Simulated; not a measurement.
# Molecular dynamics, with input and output: C$_{2}$H$_{2}$ClF$_{2}$NSi (part 1 of 2)

System: C$_{2}$H$_{2}$ClF$_{2}$NSi.
Method: RKS r2SCAN/def2-SVP.

The geometry comes from this level: PBE0-D4/def2-TZVP.

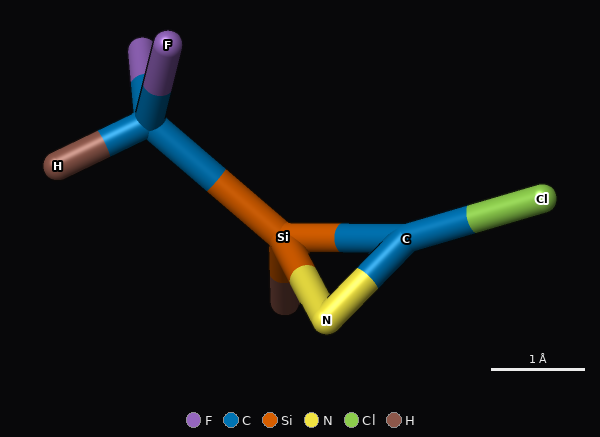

**Figure 1.** The starting structure (stick view, seen at a tilt). Bond lengths as drawn: C–Cl 1.70 Å, C–F 1.36 to 1.37 Å, C–H 1.10 Å, C–N 1.27 Å, C–Si 1.77 to 1.91 Å, H–Si 1.48 Å and N–Si 1.79 Å.

Input:
```yaml
crystal:
  periodic: [false, false, false]
  atoms:
    - {symbol: F, position_ang: [1.264912, -1.539632, -0.184847]}
    - {symbol: C, position_ang: [0.029790, -1.394077, 0.356484]}
    - {symbol: F, position_ang: [0.103602, -1.718395, 1.681211]}
    - {symbol: Si, position_ang: [-0.562585, 0.419050, 0.188191]}
    - {symbol: N, position_ang: [-0.448035, 1.158275, -1.440437]}
    - {symbol: C, position_ang: [0.423005, 1.627524, -0.647003]}
    - {symbol: Cl, position_ang: [1.626356, 2.803758, -0.903025]}
    - {symbol: H, position_ang: [-0.631649, -2.126458, -0.123022]}
    - {symbol: H, position_ang: [-1.716796, 0.723652, 1.055347]}
basis:
  gaussian: {orbitals: def2-SVP}
hamiltonian: {xc: {name: r2SCAN}}
md: {timestep: 0.5 fs, n_steps: 30, ensemble: nve, temperature: 300, initial_velocities: maxwell_boltzmann, seed: 47}
```

Machine: 4 threads of Arm Neoverse V1, 23 GiB of memory available, shared host.

Launched with:
```bash
dft run in.yaml --threads 4 --pin off --events-out ev --progress --plain --max-ram 10444MiB
```

Output:
```
Functional definition: r2SCAN
  name "r2SCAN"
  cite "Furness, Kaplan, Ning, Perdew & Sun, J. Phys. Chem. Lett. 11, 8208 (2020) doi:10.1021/acs.jpclett.0c02405"
  cite "Furness, Kaplan, Ning, Perdew & Sun, J. Phys. Chem. Lett. 11, 9248 (2020) doi:10.1021/acs.jpclett.0c03077"
  parent r2scan
  parameter k0 = 0.174
  parameter k1 = 0.065
  parameter a1 = 4.9479
  exchange = r2scan_x(k0 = k0, k1 = k1, a1 = a1)
  correlation = r2scan_c
1291 factors; their error is unknown
mean field evaluation 1: about -29401.5685 eV, gradient 6.0e1 eV
mean field evaluation 2: about -29349.6865 eV, gradient 1.4e2 eV
mean field evaluation 4: about -29408.8607 eV, gradient 1.7e1 eV
mean field evaluation 8: about -29409.4742 eV, gradient 1.7e-1 eV
mean field evaluation 16: about -29409.3751 eV, gradient 2.4e-3 eV
mean field -29409.37514105 eV, -1080.7746020433 hartree, gradient 1.1e-5 eV, S^2 0.000000; 0 other end points of the search recorded, 0 dependent functions left out
the calculation of the forces begins
reference -29409.37514852 eV, -1080.7746023177 hartree; 35, 35 occupied and 81, 81 virtual orbitals, 1291 factors
md step     0: t =     0.00 fs  T =   300.0 K  F+E_penalty+E_count = -29409.37514105 eV  E_kin = 0.271446 eV  conserved = -29409.10369506 eV  (32 SCF iters)
these checks for a lower state are left out or cut short: starts, cluster_reference, orbital_swaps, neighbouring_geometries, increment
1291 factors; their error is unknown
mean field -29409.37793404 eV, -1080.7747046837 hartree, gradient 1.5e-5 eV, S^2 0.000000; 0 other end points of the search recorded, 0 dependent functions left out
the calculation of the forces begins
reference -29409.37794151 eV, -1080.7747049582 hartree; 35, 35 occupied and 81, 81 virtual orbitals, 1291 factors
md step     1: t =     0.50 fs  T =   303.1 K  F+E_penalty+E_count = -29409.37793404 eV  E_kin = 0.274230 eV  conserved = -29409.10370451 eV  (34 SCF iters)
[... from here on the SCF iterations and repeated set-up lines of each step are left out, up to the last step ...]
md step     2: t =     1.00 fs  T =   302.9 K  F+E_penalty+E_count = -29409.37778926 eV  E_kin = 0.274085 eV  conserved = -29409.10370459 eV  (34 SCF iters)
md step     3: t =     1.50 fs  T =   299.5 K  F+E_penalty+E_count = -29409.37468369 eV  E_kin = 0.270990 eV  conserved = -29409.10369381 eV  (34 SCF iters)
md step     4: t =     2.00 fs  T =   293.0 K  F+E_penalty+E_count = -29409.36877146 eV  E_kin = 0.265101 eV  conserved = -29409.10367061 eV  (33 SCF iters)
md step     5: t =     2.50 fs  T =   283.8 K  F+E_penalty+E_count = -29409.36040656 eV  E_kin = 0.256772 eV  conserved = -29409.10363466 eV  (34 SCF iters)
md step     6: t =     3.00 fs  T =   272.5 K  F+E_penalty+E_count = -29409.35014533 eV  E_kin = 0.246557 eV  conserved = -29409.10358827 eV  (34 SCF iters)
md step     7: t =     3.50 fs  T =   259.9 K  F+E_penalty+E_count = -29409.33871291 eV  E_kin = 0.235177 eV  conserved = -29409.10353584 eV  (33 SCF iters)
md step     8: t =     4.00 fs  T =   247.0 K  F+E_penalty+E_count = -29409.32693319 eV  E_kin = 0.223450 eV  conserved = -29409.10348327 eV  (34 SCF iters)
md step     9: t =     4.50 fs  T =   234.5 K  F+E_penalty+E_count = -29409.31563267 eV  E_kin = 0.212195 eV  conserved = -29409.10343744 eV  (33 SCF iters)
md step    10: t =     5.00 fs  T =   223.4 K  F+E_penalty+E_count = -29409.30553543 eV  E_kin = 0.202132 eV  conserved = -29409.10340388 eV  (34 SCF iters)
md step    11: t =     5.50 fs  T =   214.2 K  F+E_penalty+E_count = -29409.29717324 eV  E_kin = 0.193787 eV  conserved = -29409.10338626 eV  (33 SCF iters)
md step    12: t =     6.00 fs  T =   207.2 K  F+E_penalty+E_count = -29409.29082603 eV  E_kin = 0.187440 eV  conserved = -29409.10338567 eV  (33 SCF iters)
md step    13: t =     6.50 fs  T =   202.4 K  F+E_penalty+E_count = -29409.28650485 eV  E_kin = 0.183104 eV  conserved = -29409.10340040 eV  (34 SCF iters)
md step    14: t =     7.00 fs  T =   199.5 K  F+E_penalty+E_count = -29409.28397995 eV  E_kin = 0.180554 eV  conserved = -29409.10342598 eV  (34 SCF iters)
md step    15: t =     7.50 fs  T =   198.3 K  F+E_penalty+E_count = -29409.28285010 eV  E_kin = 0.179394 eV  conserved = -29409.10345646 eV  (33 SCF iters)
md step    16: t =     8.00 fs  T =   198.0 K  F+E_penalty+E_count = -29409.28263785 eV  E_kin = 0.179152 eV  conserved = -29409.10348540 eV  (33 SCF iters)
md step    17: t =     8.50 fs  T =   198.3 K  F+E_penalty+E_count = -29409.28289114 eV  E_kin = 0.179384 eV  conserved = -29409.10350755 eV  (34 SCF iters)
md step    18: t =     9.00 fs  T =   198.7 K  F+E_penalty+E_count = -29409.28326536 eV  E_kin = 0.179745 eV  conserved = -29409.10352035 eV  (34 SCF iters)
md step    19: t =     9.50 fs  T =   199.0 K  F+E_penalty+E_count = -29409.28356278 eV  E_kin = 0.180038 eV  conserved = -29409.10352470 eV  (33 SCF iters)
md step    20: t =    10.00 fs  T =   199.1 K  F+E_penalty+E_count = -29409.28371687 eV  E_kin = 0.180192 eV  conserved = -29409.10352502 eV  (34 SCF iters)
md step    21: t =    10.50 fs  T =   199.2 K  F+E_penalty+E_count = -29409.28372570 eV  E_kin = 0.180199 eV  conserved = -29409.10352709 eV  (34 SCF iters)
md step    22: t =    11.00 fs  T =   199.0 K  F+E_penalty+E_count = -29409.28356181 eV  E_kin = 0.180026 eV  conserved = -29409.10353587 eV  (34 SCF iters)
md step    23: t =    11.50 fs  T =   198.4 K  F+E_penalty+E_count = -29409.28309607 eV  E_kin = 0.179543 eV  conserved = -29409.10355303 eV  (33 SCF iters)
md step    24: t =    12.00 fs  T =   197.3 K  F+E_penalty+E_count = -29409.28207232 eV  E_kin = 0.178496 eV  conserved = -29409.10357586 eV  (34 SCF iters)
md step    25: t =    12.50 fs  T =   195.1 K  F+E_penalty+E_count = -29409.28014904 eV  E_kin = 0.176551 eV  conserved = -29409.10359816 eV  (34 SCF iters)
md step    26: t =    13.00 fs  T =   191.6 K  F+E_penalty+E_count = -29409.27699565 eV  E_kin = 0.173383 eV  conserved = -29409.10361217 eV  (34 SCF iters)
md step    27: t =    13.50 fs  T =   186.6 K  F+E_penalty+E_count = -29409.27241029 eV  E_kin = 0.168798 eV  conserved = -29409.10361199 eV  (34 SCF iters)
md step    28: t =    14.00 fs  T =   179.9 K  F+E_penalty+E_count = -29409.26641407 eV  E_kin = 0.162819 eV  conserved = -29409.10359458 eV  (34 SCF iters)
md step    29: t =    14.50 fs  T =   172.1 K  F+E_penalty+E_count = -29409.25929320 eV  E_kin = 0.155731 eV  conserved = -29409.10356199 eV  (34 SCF iters)
these checks for a lower state are left out or cut short: starts, cluster_reference, orbital_swaps, neighbouring_geometries, increment
1291 factors; their error is unknown
mean field -29409.25157007 eV, -1080.7700608933 hartree, gradient 1.7e-5 eV, S^2 0.000000; 0 other end points of the search recorded, 0 dependent functions left out
the calculation of the forces begins
reference -29409.25157755 eV, -1080.7700611681 hartree; 35, 35 occupied and 81, 81 virtual orbitals, 1291 factors
1291 factors; their error is unknown
mean field evaluation 256: about -29401.7885 eV, gradient 5.8e1 eV
mean field -29409.25157007 eV, -1080.7700608933 hartree, gradient 2.0e-5 eV, S^2 0.000000; 1 other end points of the search recorded, 0 dependent functions left out
the calculation of the forces begins
reference -29409.25157755 eV, -1080.7700611681 hartree; 35, 35 occupied and 81, 81 virtual orbitals, 1291 factors
md step    30: t =    15.00 fs  T =   163.6 K  F+E_penalty+E_count = -29409.25157007 eV  E_kin = 0.148051 eV  conserved = -29409.10351937 eV  (33 SCF iters)
```

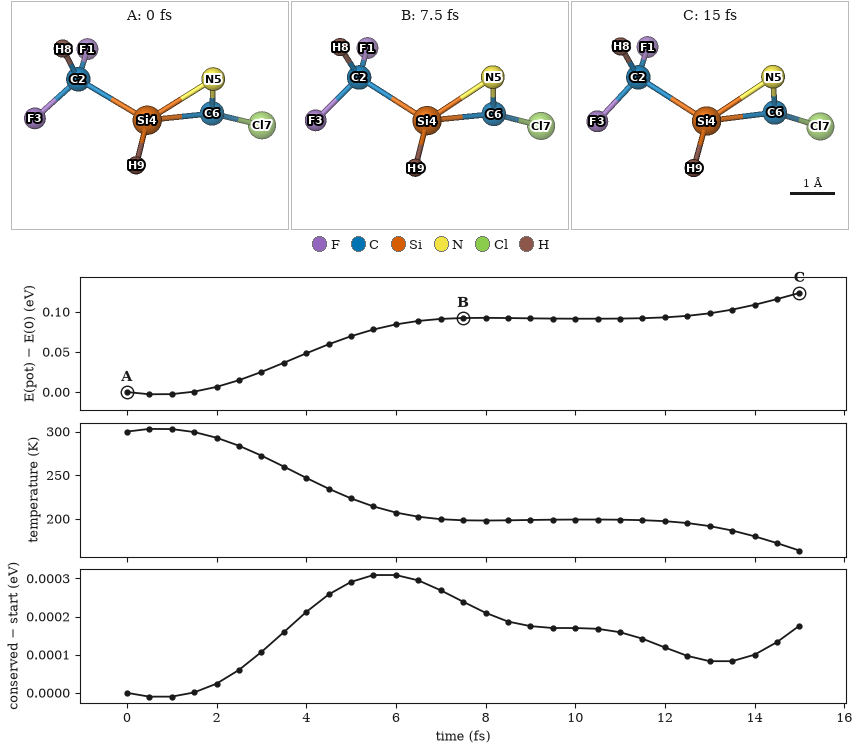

**Figure 2.** Frames of the molecular dynamics (ball-and-stick, seen at a tilt) above the curves, on which the letters mark them. The trajectory kept here has 31 frames over 15 fs. The temperature starts at 300 K, ranges from 164 to 303 K and averages 192 K over the second half. The potential energy ends 0.124 eV above its first value. The conserved quantity stays within 0.00032 eV. After an unweighted best fit of the last frame on the first, the root-mean-square displacement is 0.08 Å.

```
Total energy: -29409.25157755 eV, -1080.7700611681 hartree
Atom 0 at     1.286172    -1.564310    -0.226502 Å, force    -0.318232    -0.016970     0.335554 eV/Å
Atom 1 at     0.043645    -1.421398     0.319377 Å, force    -0.009554     0.383715     0.437436 eV/Å
Atom 2 at     0.097112    -1.635415     1.703712 Å, force     0.143220    -0.217187    -0.849316 eV/Å
Atom 3 at    -0.544037     0.416369     0.214428 Å, force    -0.123025    -0.473257     0.007458 eV/Å
Atom 4 at    -0.496506     1.120654    -1.490236 Å, force    -1.018099    -0.210859    -1.058586 eV/Å
Atom 5 at     0.315130     1.661006    -0.716652 Å, force     1.864463     0.530685     1.286330 eV/Å
Atom 6 at     1.652447     2.789677    -0.859994 Å, force    -0.559792    -0.163307    -0.320665 eV/Å
Atom 7 at    -0.617898    -2.196066    -0.136176 Å, force     0.163638     0.195334     0.256491 eV/Å
Atom 8 at    -1.649437     0.713654     1.149189 Å, force    -0.142619    -0.028154    -0.094703 eV/Å
Dipole moment:    -0.310443    -0.138828     0.213977 e Å
```

Trajectory as extended XYZ (Å, eV, eV/Å), 31 frames, from step=0 to step=30:
```
9
Properties=species:S:1:pos:R:3:forces:R:3 step=0 time_fs=0.0 energy=-29409.37514 temperature=300.0
F     1.2649   -1.5396   -0.1848    0.1797   0.0662  -0.1439
C     0.0298   -1.3941    0.3565    0.0847   0.1117   0.0694
F     0.1036   -1.7184    1.6812   -0.0486   0.0360   0.2058
Si   -0.5626    0.4190    0.1882   -0.1198  -0.4737   0.6859
N    -0.4480    1.1583   -1.4404   -0.2903   0.0300  -0.7480
C     0.4230    1.6275   -0.6470    0.2520   0.1542   0.1167
Cl    1.6264    2.8038   -0.9030    0.3032   0.2962  -0.0543
H    -0.6316   -2.1265   -0.1230   -0.2454  -0.2477  -0.1801
H    -1.7168    0.7237    1.0553   -0.1156   0.0271   0.0485
9
Properties=species:S:1:pos:R:3:forces:R:3 step=1 time_fs=0.5 energy=-29409.37793 temperature=303.1
F     1.2658   -1.5406   -0.1862    0.1538   0.0693  -0.1387
C     0.0297   -1.3943    0.3524    0.1160   0.0608   0.2434
F     0.1035   -1.7160    1.6834   -0.0520   0.0750   0.0561
Si   -0.5616    0.4193    0.1886   -0.1888  -0.4354   0.6903
N    -0.4516    1.1551   -1.4431   -0.0752   0.1648  -0.5412
C     0.4212    1.6308   -0.6475    0.0442  -0.0051  -0.0483
Cl    1.6272    2.8031   -0.9014    0.2891   0.2963  -0.0676
H    -0.6303   -2.1320   -0.1211   -0.2422  -0.2250  -0.1905
H    -1.7165    0.7262    1.0621   -0.0450  -0.0008  -0.0036
9
Properties=species:S:1:pos:R:3:forces:R:3 step=2 time_fs=1.0 energy=-29409.37779 temperature=302.9
F     1.2667   -1.5415   -0.1875    0.1258   0.0723  -0.1325
C     0.0297   -1.3946    0.3483    0.1290  -0.0097   0.3971
F     0.1033   -1.7135    1.6857   -0.0549   0.1112  -0.0888
Si   -0.5607    0.4196    0.1890   -0.2560  -0.3944   0.6906
N    -0.4552    1.1519   -1.4459    0.1348   0.2973  -0.3351
C     0.4195    1.6340   -0.6480   -0.1593  -0.1642  -0.2091
Cl    1.6280    2.8024   -0.8998    0.2751   0.2963  -0.0806
H    -0.6296   -2.1380   -0.1196   -0.2190  -0.1802  -0.1862
H    -1.7163    0.7288    1.0688    0.0247  -0.0287  -0.0555
9
Properties=species:S:1:pos:R:3:forces:R:3 step=3 time_fs=1.5 energy=-29409.37468 temperature=299.5
F     1.2676   -1.5424   -0.1889    0.0962   0.0752  -0.1251
C     0.0297   -1.3949    0.3443    0.1256  -0.0963   0.5309
F     0.1032   -1.7111    1.6879   -0.0574   0.1442  -0.2281
Si   -0.5597    0.4198    0.1896   -0.3187  -0.3525   0.6857
N    -0.4587    1.1487   -1.4488    0.3353   0.4252  -0.1343
C     0.4177    1.6372   -0.6485   -0.3536  -0.3199  -0.3619
Cl    1.6288    2.8018   -0.8983    0.2609   0.2959  -0.0931
H    -0.6294   -2.1445   -0.1186   -0.1784  -0.1163  -0.1691
H    -1.7161    0.7313    1.0754    0.0902  -0.0556  -0.1049
9
Properties=species:S:1:pos:R:3:forces:R:3 step=4 time_fs=2.0 energy=-29409.36877 temperature=293.0
F     1.2686   -1.5434   -0.1903    0.0653   0.0778  -0.1167
C     0.0298   -1.3952    0.3404    0.1095  -0.1936   0.6466
F     0.1031   -1.7086    1.6901   -0.0595   0.1738  -0.3606
Si   -0.5588    0.4200    0.1901   -0.3742  -0.3116   0.6747
N    -0.4622    1.1457   -1.4517    0.5227   0.5463   0.0573
C     0.4159    1.6404   -0.6492   -0.5343  -0.4689  -0.5038
Cl    1.6297    2.8012   -0.8967    0.2462   0.2947  -0.1052
H    -0.6296   -2.1513   -0.1179   -0.1246  -0.0378  -0.1423
H    -1.7157    0.7337    1.0818    0.1488  -0.0806  -0.1499
9
Properties=species:S:1:pos:R:3:forces:R:3 step=5 time_fs=2.5 energy=-29409.36041 temperature=283.8
F     1.2695   -1.5443   -0.1917    0.0336   0.0799  -0.1072
C     0.0298   -1.3955    0.3366    0.0857  -0.2951   0.7470
F     0.1029   -1.7061    1.6922   -0.0611   0.1995  -0.4857
Si   -0.5580    0.4201    0.1908   -0.4206  -0.2733   0.6570
N    -0.4656    1.1427   -1.4545    0.6942   0.6592   0.2364
C     0.4139    1.6434   -0.6499   -0.6980  -0.6087  -0.6326
Cl    1.6305    2.8006   -0.8951    0.2306   0.2924  -0.1169
H    -0.6301   -2.1582   -0.1176   -0.0627   0.0491  -0.1093
H    -1.7149    0.7359    1.0878    0.1984  -0.1030  -0.1887
9
Properties=species:S:1:pos:R:3:forces:R:3 step=6 time_fs=3.0 energy=-29409.35015 temperature=272.5
F     1.2705   -1.5452   -0.1931    0.0014   0.0816  -0.0969
C     0.0299   -1.3959    0.3330    0.0591  -0.3935   0.8351
F     0.1028   -1.7036    1.6943   -0.0623   0.2213  -0.6027
Si   -0.5571    0.4203    0.1914   -0.4563  -0.2390   0.6322
N    -0.4689    1.1399   -1.4573    0.8478   0.7625   0.4007
C     0.4118    1.6463   -0.6507   -0.8421  -0.7372  -0.7466
Cl    1.6314    2.8000   -0.8935    0.2137   0.2887  -0.1280
H    -0.6308   -2.1649   -0.1176    0.0015   0.1377  -0.0739
H    -1.7136    0.7378    1.0933    0.2371  -0.1220  -0.2199
9
Properties=species:S:1:pos:R:3:forces:R:3 step=7 time_fs=3.5 energy=-29409.33871 temperature=259.9
F     1.2714   -1.5461   -0.1945   -0.0308   0.0827  -0.0856
C     0.0300   -1.3963    0.3296    0.0348  -0.4820   0.9137
F     0.1026   -1.7010    1.6963   -0.0632   0.2390  -0.7112
Si   -0.5563    0.4204    0.1922   -0.4802  -0.2101   0.6004
N    -0.4721    1.1371   -1.4601    0.9820   0.8555   0.5480
C     0.4095    1.6491   -0.6517   -0.9643  -0.8525  -0.8445
Cl    1.6323    2.7995   -0.8920    0.1952   0.2832  -0.1387
H    -0.6315   -2.1713   -0.1178    0.0627   0.2213  -0.0394
H    -1.7117    0.7394    1.0983    0.2638  -0.1372  -0.2426
9
Properties=species:S:1:pos:R:3:forces:R:3 step=8 time_fs=4.0 energy=-29409.32693 temperature=247.0
F     1.2724   -1.5469   -0.1960   -0.0627   0.0832  -0.0737
C     0.0301   -1.3969    0.3263    0.0169  -0.5542   0.9854
F     0.1024   -1.6985    1.6983   -0.0638   0.2525  -0.8109
Si   -0.5556    0.4205    0.1930   -0.4916  -0.1874   0.5617
N    -0.4750    1.1346   -1.4628    1.0957   0.9373   0.6768
C     0.4071    1.6517   -0.6529   -1.0632  -0.9530  -0.9257
Cl    1.6332    2.7989   -0.8904    0.1748   0.2758  -0.1488
H    -0.6320   -2.1772   -0.1180    0.1163   0.2941  -0.0089
H    -1.7092    0.7407    1.1028    0.2776  -0.1483  -0.2560
```

The run behind this (9 atoms in its input) took 84 s on 4 threads of Arm Neoverse V1. The machine was shared, so the time is rough. The program was a development build.
